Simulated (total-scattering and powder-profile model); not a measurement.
# LiCuO₂: the same powder, randomly packed and textured

LiCuO₂, orthorhombic, space group Cmcm (No. 63); a = 3.282 Å, b = 10.184 Å and c = 5.296 Å (computed by DFT). The lines were simulated for Cu Kα₁ and Kα₂ radiation, once for crystallites that point in all directions alike and once for a sample with a preferred orientation. Lines that stand closer than their width are drawn as one, and each pattern is scaled to its own strongest.

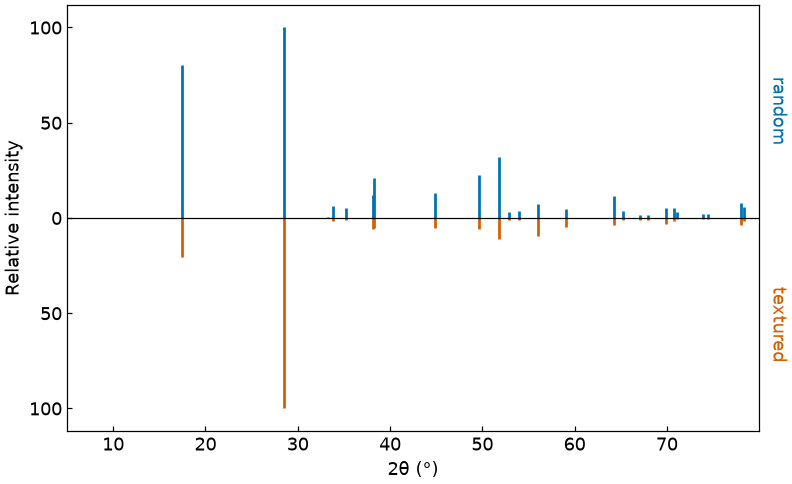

The clearest sign is the peak at 17.4°, (020): 80 % of the strongest in the random powder, 21 % in the textured one. The texture follows the March–Dollase function with parameter 0.7, under 1: crystallites lie mostly with (100) planes parallel to the sample's surface, as plates do, and reflections of planes near to them gain. Whether LiCuO₂ takes this structure at room conditions isn't tested here.
